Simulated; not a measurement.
# Charge state −1 of C_N in AlN (F-43m)

How does the lattice of AlN (F-43m) respond to C_N at charge −1, and which states lie at the filling edge? The model is a cell of 54 host atoms with 1 N taken out and 1 C put in.

Main program and level: unnamed code; plane-wave PAW DFT, r2SCAN; relaxation and single points of a defect supercell at fixed charge in a uniform background.

**1. The structure**

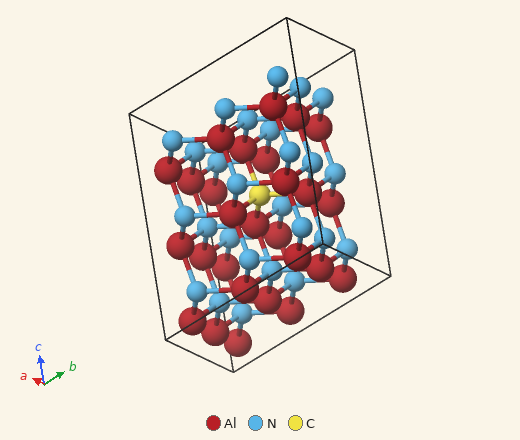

The starting structure, seen slightly off an axis (aluminium red, nitrogen blue, carbon yellow).

The cell holds 54 atoms: 27 Al, 26 N and 1 C. Cell: a = 9.269 Å, b = 9.269 Å, c = 9.269 Å, α = 60.0°, β = 60.0°, γ = 60.0°. It derives from AlN (space group F-43m). Nearest the centre at fractional (0.417, 0.417, 0.417): C28 at 0.00 Å, Al29 at 1.89 Å, Al45 at 1.89 Å, Al33 at 1.89 Å, Al27 at 1.89 Å, N30 at 3.09 Å, N24 at 3.09 Å, N12 at 3.09 Å. The cell carries charge −1.

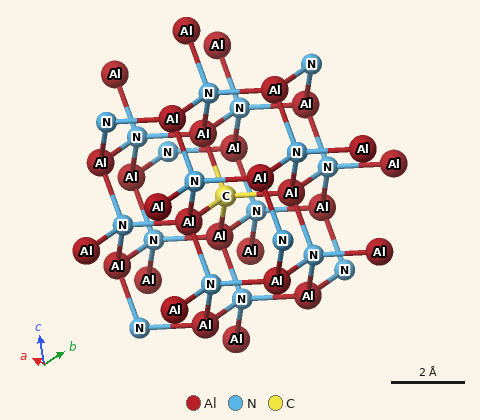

The atoms within 5 Å of the centre.

Structure file:

```xyz
54
Lattice="0.0000 6.5542 6.5542 6.5542 0.0000 6.5542 6.5542 6.5542 0.0000" Properties=species:S:1:pos:R:3 pbc="T T T"
Al    0.0000    0.0000    0.0000
N     1.0924    1.0924    1.0924
Al    2.1847    2.1847    0.0000
N     3.2771    3.2771    1.0924
Al    4.3695    4.3695    0.0000
N     5.4618    5.4618    1.0924
Al    2.1847    0.0000    2.1847
N     3.2771    1.0924    3.2771
Al    4.3695    2.1847    2.1847
N     5.4618    3.2771    3.2771
Al    6.5542    4.3695    2.1847
N     7.6466    5.4618    3.2771
Al    4.3695    0.0000    4.3695
N     5.4618    1.0924    5.4618
Al    6.5542    2.1847    4.3695
N     7.6466    3.2771    5.4618
Al    8.7389    4.3695    4.3695
N     9.8313    5.4618    5.4618
Al    0.0000    2.1847    2.1847
N     1.0924    3.2771    3.2771
Al    2.1847    4.3695    2.1847
N     3.2771    5.4618    3.2771
Al    4.3695    6.5542    2.1847
N     5.4618    7.6466    3.2771
Al    2.1847    2.1847    4.3695
N     3.2771    3.2771    5.4618
Al    4.3695    4.3695    4.3695
C     5.4618    5.4618    5.4618
Al    6.5542    6.5542    4.3695
N     7.6466    7.6466    5.4618
Al    4.3695    2.1847    6.5542
N     5.4618    3.2771    7.6466
Al    6.5542    4.3695    6.5542
N     7.6466    5.4618    7.6466
Al    8.7389    6.5542    6.5542
N     9.8313    7.6466    7.6466
Al    0.0000    4.3695    4.3695
N     1.0924    5.4618    5.4618
Al    2.1847    6.5542    4.3695
N     3.2771    7.6466    5.4618
Al    4.3695    8.7389    4.3695
N     5.4618    9.8313    5.4618
Al    2.1847    4.3695    6.5542
N     3.2771    5.4618    7.6466
Al    4.3695    6.5542    6.5542
N     5.4618    7.6466    7.6466
Al    6.5542    8.7389    6.5542
N     7.6466    9.8313    7.6466
Al    4.3695    4.3695    8.7389
N     5.4618    5.4618    9.8313
Al    6.5542    6.5542    8.7389
N     7.6466    7.6466    9.8313
Al    8.7389    8.7389    8.7389
N     9.8313    9.8313    9.8313
```

The host's dielectric constants go in as inputs: 4.64 for the electrons alone, 8.51 with the ions, computed on the host (DFPT, PBEsol, on the r2SCAN cell), and a cell off the functional's own equilibrium shifts the ionic part.

The cell's shortest repeat is 9.3 Å.

**2. Relaxing the atoms, r2SCAN**

Each atom starts 0.05 Å or so off its site in a random direction: a symmetric start keeps its symmetry, and would miss off-centre moves and Jahn–Teller distortions. Forces are taken at one point at (¼, ¼, ¼). The cell holds 1 electron more than the neutral one, with a uniform background that keeps it neutral on the whole.

Input file qm1.relax/input.yaml:

```yaml
crystal:
  lattice:
    - [0.0, 2.18472995, 2.18472995]
    - [2.18472995, 0.0, 2.18472995]
    - [2.18472995, 2.18472995, 0.0]
  atoms:
    - { symbol: Al, position: [0.0, 0.0, 0.0] }
    - { symbol: "N", position: [0.25, 0.25, 0.25] }
  supercell: [3, 3, 3]
  defects: [{ substitution: { at: 27, symbol: C } }]
total_charge: -1
basis:
  ecutwfc: 500
  xc_grid: 2
hamiltonian:
  xc: r2scan
  pseudopotentials: { kind: paw, paw: { folder: soft_1 } }
kpoints:
  mp_grid: { grid: [1, 1, 1], shift: [0.25, 0.25, 0.25] }
scf:
  occupations: { method: fixed }
  max_iter: 80
output:
  forces: true
  charged_corrections: { epsilon: 4.64, static_epsilon: 8.51 }
relax:
  f_tol: 0.02
  max_steps: 80
  random_displacement: { amplitude: 0.05, seed: 8932 }
checkpoint:
  write: "../qm1.relax.run"
  compress: false
  write_wavefunctions: true
  write_every: 100000
```

Launch:

```console
> dft run input.yaml --threads 4 --pin off --max-ram 7536MiB --backend cpu --events-out ev --progress --plain --runs-dir out
```

Numbers of over 12 decimals in the logs are rounded to 6 here.

What it wrote:

```text
[... repeated set-up lines and file paths are left out, and long positions are rounded to six places ...]
Engine: dft, aarch64-unknown-linux-gnu
Pseudopotentials: kind: paw
Pseudopotential: Al, paw, valence charge 3, recommended cutoff 500 eV (meta_gga), soft_1/Al.paw
Pseudopotential: N, paw, valence charge 5, recommended cutoff 500 eV (meta_gga), soft_1/N.paw
Pseudopotential: C, paw, valence charge 4, recommended cutoff 500 eV (meta_gga), soft_1/C.paw
Functional definition: r2SCAN
  parameter k0 = 0.174
  parameter k1 = 0.065
  parameter a1 = 4.9479
  exchange = r2scan_x(k0 = k0, k1 = k1, a1 = a1)
  correlation = r2scan_c
Crystal: 54 atoms, lattice volume = 563.102 Å³
Basis set: ecut = 500 eV, 14331 PW (Γ), exchange–correlation on 144×144×144 points (8 copies of the dense FFT grid, shifted against one another)
Bands: 162, of which v1, the nominal top of the filled ones, is band 108 counted from 1 (107 counted from 0)
Symmetry: 1 space group operations
k-points: 1
Non-local potential: Al, projectors of the file, l = 0: 2, l = 1: 2, l = 2: 1
Non-local potential: N, projectors of the file, l = 0: 2, l = 1: 2, l = 2: 1
Non-local potential: C, projectors of the file, l = 0: 2, l = 1: 2, l = 2: 1
PAW form: soft (Blöchl's): semilocal exchange-correlation on the pseudo side does not see the compensation charge
PAW frozen core: Al, regenerated for the run's functional (the file was generated under x = pbe(κ = 0.804, μ = 0.219515), c = pbe(β = 0.066725))
PAW frozen core: N, regenerated for the run's functional (the file was generated under x = pbe(κ = 0.804, μ = 0.219515), c = pbe(β = 0.066725))
PAW frozen core: C, regenerated for the run's functional (the file was generated under x = pbe(κ = 0.804, μ = 0.219515), c = pbe(β = 0.066725))
PAW one-centre angular grid: Al, 302 points (default); XC on 160 Gauss nodes
PAW one-centre angular grid: N, 302 points (default); XC on 160 Gauss nodes
PAW one-centre angular grid: C, 302 points (default); XC on 219 of its mesh's 2255 points in the sphere
Initial density: superposition of atomic densities (chi_scale 0.1, normalization cell, long waves kept (reshape's long-wave potential 0.15 eV rms))
Initial wavefunctions: pseudopotential atomic-orbital guess
Functional: x = r2scan, c = r2scan; τ floored in thin density (d = 2e-4 eV/Å³)
SCF iter   1: F=—  HF=-24946.348934 eV  |F-HF|=—  |Δ(HF+E_count)|=         —  Δρ=1.33e-1  dr2=1.29e2  dr2_τ=1.48e1  ethr=3.10e-3  ⟨swp⟩=5.0  Hψ=527  notcnv=0  defer=50
preconditioner: auto → Resta (q_TF=auto, 2.326 Å⁻¹)  ε∞=3.3  [insulator: Δε(μ)=5.892 eV  Ē_g=15.203 eV  n_scr=112 (ndim 8)  ℏωp=23.0 eV  f_vac=0.000  ε∞_Penn≈3.3]
SCF iter   2: F=—  HF=-24915.212331 eV  |F-HF|=—  |Δ(HF+E_count)|=    3.11e1  Δρ=4.73e-2  dr2=1.00e1  dr2_τ=2.58e0  ethr=3.10e-3  ⟨swp⟩=3.0  Hψ=289  notcnv=0  defer=50
SCF iter   3: F=—  HF=-24917.403035 eV  |F-HF|=—  |Δ(HF+E_count)|=    2.19e0  Δρ=2.35e-2  dr2=2.07e0  dr2_τ=1.15e-1  ethr=3.10e-3  ⟨swp⟩=3.0  Hψ=266  notcnv=0  defer=50
SCF iter   4: F=—  HF=-24917.668091 eV  |F-HF|=—  |Δ(HF+E_count)|=   2.65e-1  Δρ=3.29e-3  dr2=5.87e-2  dr2_τ=1.32e-2  ethr=9.57e-4  ⟨swp⟩=3.0  Hψ=270  notcnv=0  defer=51
SCF iter   5: F=—  HF=-24917.662174 eV  |F-HF|=—  |Δ(HF+E_count)|=   5.92e-3  Δρ=9.07e-4  dr2=3.72e-3  dr2_τ=4.64e-4  ethr=2.72e-5  ⟨swp⟩=2.0  Hψ=196  notcnv=0  defer=52
SCF iter   6: F=—  HF=-24917.662879 eV  |F-HF|=—  |Δ(HF+E_count)|=   7.04e-4  Δρ=2.41e-4  dr2=3.22e-4  dr2_τ=2.90e-5  ethr=1.72e-6  ⟨swp⟩=2.0  Hψ=254  notcnv=0  defer=52
SCF iter   7: F=—  HF=-24917.662957 eV  |F-HF|=—  |Δ(HF+E_count)|=   7.84e-5  Δρ=9.47e-5  dr2=4.98e-5  dr2_τ=7.22e-6  ethr=1.49e-7  ⟨swp⟩=2.0  Hψ=221  notcnv=0  defer=52
SCF iter   8: F=-24917.662950 eV  HF=-24917.662951 eV  |F-HF|=1.82e-7  |Δ(HF+E_count)|=   6.62e-6  Δρ=1.77e-5  dr2=1.48e-6  dr2_τ=2.21e-7  ethr=4.63e-9  ⟨swp⟩=4.0  Hψ=442  notcnv=0
SCF 1 converged in 8 iterations: F = -24917.662950 eV  dr2 = 1.48e-6
  greatest PAW one-centre occupation: 0.800 electrons in one spin orbital (limit 2), on the N atom at site 45 (counted from 0), in its partial waves of l = 0
relax step   1: F+E_penalty+E_count = -24917.66295043 eV  Δ(F+E_penalty+E_count) = +0.000e0 eV  max|allowed force component| = 1.854e0 eV/Å  Δτ_max = 0.0000 Å  (8 SCF iters, dr2 threshold 1.00e-5 eV, accepted)
[... the SCF cycles and remarks between the steps are left out from here to the last step ...]
relax step   2: F+E_penalty+E_count = -24918.76661211 eV  Δ(F+E_penalty+E_count) = -1.104e0 eV  max|allowed force component| = 1.153e0 eV/Å  Δτ_max = 0.0496 Å  (5 SCF iters, dr2 threshold 1.00e-4 eV, accepted)
relax step   3: F+E_penalty+E_count = -24919.23770974 eV  Δ(F+E_penalty+E_count) = -4.711e-1 eV  max|allowed force component| = 5.046e-2 eV/Å  Δτ_max = 0.0433 Å  (5 SCF iters, dr2 threshold 8.32e-5 eV, accepted)
relax step   4: F+E_penalty+E_count = -24919.23771408 eV  Δ(F+E_penalty+E_count) = -4.341e-6 eV  max|allowed force component| = 5.014e-2 eV/Å  Δτ_max = 0.0000 Å  (4 SCF iters, accepted)
SCF iter   1: F=—  HF=-24919.238914 eV  |F-HF|=—  |Δ(HF+E_count)|=         —  Δρ=2.60e-4  dr2=5.76e-4  dr2_τ=1.52e-3  ethr=3.73e-6  ⟨swp⟩=4.0  Hψ=311  notcnv=0  defer=51
SCF iter   2: F=—  HF=-24919.238770 eV  |F-HF|=—  |Δ(HF+E_count)|=   1.44e-4  Δρ=1.46e-4  dr2=1.53e-4  dr2_τ=1.96e-6  ethr=2.67e-7  ⟨swp⟩=2.0  Hψ=173  notcnv=0  defer=50
SCF iter   3: F=—  HF=-24919.238738 eV  |F-HF|=—  |Δ(HF+E_count)|=   3.19e-5  Δρ=2.98e-5  dr2=3.61e-6  dr2_τ=6.35e-7  ethr=7.11e-8  ⟨swp⟩=2.0  Hψ=194  notcnv=0  defer=50
SCF iter   4: F=—  HF=-24919.238496 eV  |F-HF|=—  |Δ(HF+E_count)|=   2.42e-4  Δρ=1.17e-5  dr2=6.41e-7  dr2_τ=9.95e-8  ethr=1.67e-9  ⟨swp⟩=2.0  Hψ=219  notcnv=0  defer=50
SCF iter   5: F=-24919.238497 eV  HF=-24919.238497 eV  |F-HF|=1.72e-8  |Δ(HF+E_count)|=   1.25e-7  Δρ=3.18e-6  dr2=5.84e-8  dr2_τ=7.99e-9  ethr=4.63e-11  ⟨swp⟩=2.0  Hψ=494  notcnv=0
SCF 5 converged in 5 iterations: F = -24919.238497 eV  dr2 = 5.84e-8
relax step   5: F+E_penalty+E_count = -24919.23849660 eV  Δ(F+E_penalty+E_count) = -7.825e-4 eV  max|allowed force component| = 1.279e-2 eV/Å  Δτ_max = 0.0027 Å  (5 SCF iters, accepted)
NSCF: frozen V_eff on 1 k-points
the band table was solved once a step of the walk had ended and its energy, with any forces and stress, was formed, with the checks that follow a solve (962 applications of the Hamiltonian). They found nothing against the state; [...]
iter 1 solved again at ethr=2.71e-11 eV; its pass at ethr=3.10e-3 eV (dr2=5.85e-8 eV) is discarded
SCF iter   1: F=—  HF=-24919.238497 eV  |F-HF|=—  |Δ(HF+E_count)|=         —  Δρ=3.18e-6  dr2=5.85e-8  dr2_τ=8.00e-9  ethr=2.71e-11  ⟨swp⟩=1.0  Hψ=453  notcnv=0
SCF iter   2: F=-24919.238497 eV  HF=-24919.238497 eV  |F-HF|=4.45e-9  |Δ(HF+E_count)|=   2.24e-9  Δρ=1.39e-6  dr2=1.11e-8  dr2_τ=1.02e-9  ethr=2.71e-11  ⟨swp⟩=3.0  Hψ=382  notcnv=0
SCF 6 converged in 2 iterations: F = -24919.238497 eV  dr2 = 1.11e-8
NSCF: frozen V_eff on 1 k-points
the band table was solved once a step of the walk had ended and its energy, with any forces and stress, was formed, with the checks that follow a solve (641 applications of the Hamiltonian). They found nothing against the state; [...]
SCF converged after 2 iterations
Free energy (F): -24919.238497 eV
Harris-Foulkes:  -24919.238497 eV  (|F-HF|=4.45e-9)
Internal energy: -24919.238497 eV  (E = F + TS)
E sigma→0 (E₀):  -24919.238497 eV
Fermi energy:    7.817746 eV
--- Per-component energies (eV) ---
  E_band       = 332.654595
  E_kinetic    = 4244.309845
  E_local      = -5581.155627  (includes V_loc(G=0)·N_el)
  E_nonlocal   = 1168.020475
  E_hartree    = 2082.258374
  E_xc         = -2598.413716
  E_vxc        = -3177.607901  (∫ρ·V_xc dr)
  E_paw        = -16309.002316  (= ΣΔE_a)
  E_vpaw       = -653.991041  (= ΣTr[D̂ρ^β])
  E_aug_tail   = -0.000221  (compensation charges beyond the density's cutoff)
  E_vtau       = 168.562204  (kinetic-family band-sum trace: ∫τ·v_τ [+ j·A + Jᵃ·Aᵃ] dr)
  E_ewald      = -7922.838932
  E_core_change = -2.416377  (= ΣΔE_core)
  E_smearing   = -0.000000  (= −TS)
  E_closure    = -0.000000  (closes the sum)
  E_deformation_potential = -17.220580  (in the stress; not in F)
  Σ components = -24919.238497   (vs F -24919.238497, Δ=0.00e0)
--- Forces (eV/Å), atoms counted from 1 ---
  atom   1  Al    -0.00422554    -0.00075123    -0.00043396
  atom   2  N      0.00388753     0.00090081    -0.00340487
  [... 9 atoms left out ...]
  atom  12  N     -0.00479118     0.00842341     0.00038595
  [... 3 atoms left out ...]
  atom  16  N      0.00044709    -0.00349531    -0.00095585
  [... 10 atoms left out ...]
  atom  27  Al    -0.00077228    -0.00774587     0.00175758
  atom  28  C      0.01023174     0.01161609     0.00504621
  atom  29  Al     0.00206249    -0.01162872     0.00084799
  atom  30  N     -0.00094838     0.01079001     0.00000238
  [... 2 atoms left out ...]
  atom  33  Al    -0.00282458    -0.00162045    -0.00133373
  atom  34  N      0.00776641    -0.00029410     0.00184903
  [... 10 atoms left out ...]
  atom  45  Al    -0.00346201    -0.00286205    -0.00182451
  atom  46  N     -0.00163818     0.01289749     0.00516485
  [... 8 atoms left out ...]
  max |Σ_I F_I| component: 4.96e-3 eV/Å
--- Charged-cell corrections in eV (Makov–Payne, q = -1.000 e, ε = 8.510) ---
  F (periodic)     = -24919.238497  (uncorrected; the corrections below are reported, never added to it)
  E_corr1          = +0.295917  (monopole, q²α_M/2εL)
  F Makov-Payne    = -24918.942580  (F + E_corr1; no measured alignment; for a localised charge, not one spread in a band: unchecked)
  no potential alignment in this run, which stands beside a crystal: run the host's input off dft write-host-input, and read the two finished runs by dft place-levels (neither reads a slab, a wire or a sheet, whose cell leaves a vacuum)
--- Band table (eV) ---
  k-point 0: bands = ["-8.9387", "-8.2014", "-7.8017", "-7.8014", [... 154 left out ...] "17.8888", "18.1100", "18.6688", "18.7424"]
--- Relaxed structure (5 steps of the walk, 5 accepted, 0 SCFs on fresh bases) ---
  F+E_penalty+E_count = -24919.23849660 eV   max|allowed force component| = 1.279e-2 eV/Å
  atoms:
    - { symbol: Al, position: [0.000611, 0.000608, -0.000526] }
    - { symbol: N, position: [0.084094, 0.084059, 0.082909] }
    [... 9 atoms left out ...]
    - { symbol: N, position: [0.081354, 0.417082, 0.752564] }
    [... 3 atoms left out ...]
    - { symbol: N, position: [0.081420, 0.753703, 0.415918] }
    [... 10 atoms left out ...]
    - { symbol: Al, position: [0.334280, 0.334200, 0.333185] }
    - { symbol: C, position: [0.417369, 0.417360, 0.416262] }
    - { symbol: Al, position: [0.334098, 0.333961, 0.664980] }
    - { symbol: N, position: [0.417010, 0.417078, 0.752521] }
    [... 2 atoms left out ...]
    - { symbol: Al, position: [0.334054, 0.666039, 0.332946] }
    - { symbol: N, position: [0.417085, 0.753582, 0.415954] }
    [... 10 atoms left out ...]
    - { symbol: Al, position: [0.666042, 0.334032, 0.332971] }
    - { symbol: N, position: [0.753557, 0.417071, 0.415961] }
    [... 8 atoms left out ...]
```

Elapsed: 47 s, on 4 threads of Arm Neoverse V1, shared host; peak memory 1.2 GiB; 2.9 min of CPU time.

Relaxation path:

```
step  energy less that of the first step (eV)  largest force component (eV/Å)
   1                                   0.0000                          1.8538
   2                                  -1.1037                          1.1535
   3                                  -1.5748                          0.0505
   4                                  -1.5748                          0.0501
   5                                  -1.5755                          0.0128
```

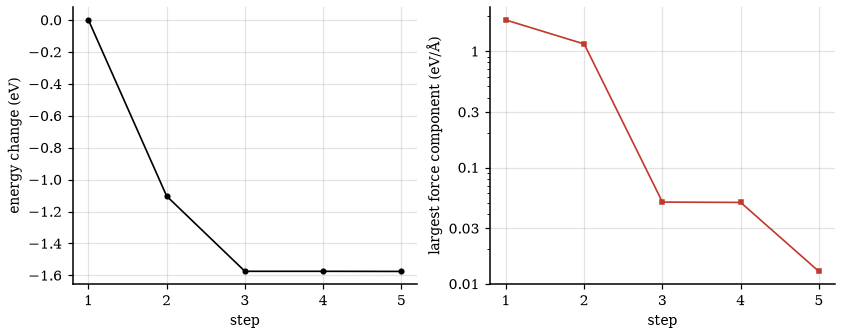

Energy and largest force along the relaxation.

The atoms that moved most (Å, from the sites as typed, ahead of the random displacement, the mean shift of all atoms taken out):

```
atom      dx      dy      dz  length
 N30   0.020   0.019  -0.002   0.027
 N34   0.019  -0.002   0.019   0.027
 N46  -0.002   0.019   0.019   0.027
 N40  -0.017   0.020   0.005   0.027
 N12   0.020   0.004  -0.017   0.027
 N16   0.020  -0.017   0.005   0.027
 N24   0.005   0.020  -0.017   0.027
 N44  -0.017   0.005   0.020   0.027
```

The largest force component ends at 0.0128 eV/Å, within the tolerance of 0.02 eV/Å. The energy fell by 1.58 eV, counted from the randomly displaced start.

Neighbours of C28 at the end:

```
atom  distance (Å)
Al45         1.882
Al33         1.882
Al29         1.882
Al27         1.887
 N46         3.113
 N34         3.114
 N30         3.114
 N32         3.116
 N16         3.116
 N44         3.116
 N24         3.116
 N12         3.116
 N40         3.116
 N22         3.116
 N10         3.116
 N26         3.116
```

(Continued in part 2 of 2.)

[Logs are printed without paths, hosts, clocks, repeated set-up lines and the standing remarks that a program may print on its own settings, such as how far it seeks lower states.]

[Hosts, paths, dates, database ids (printed as entryN), source tags and the programs' standing remarks are cut or masked in the printed files.]

[A defect's name tells the site on which it was built; relaxed atoms can leave that site.]

[For some hosts the program warned that the k-mesh of the response run may be too coarse for force constants and the static dielectric constant; such warnings are not shown here.]
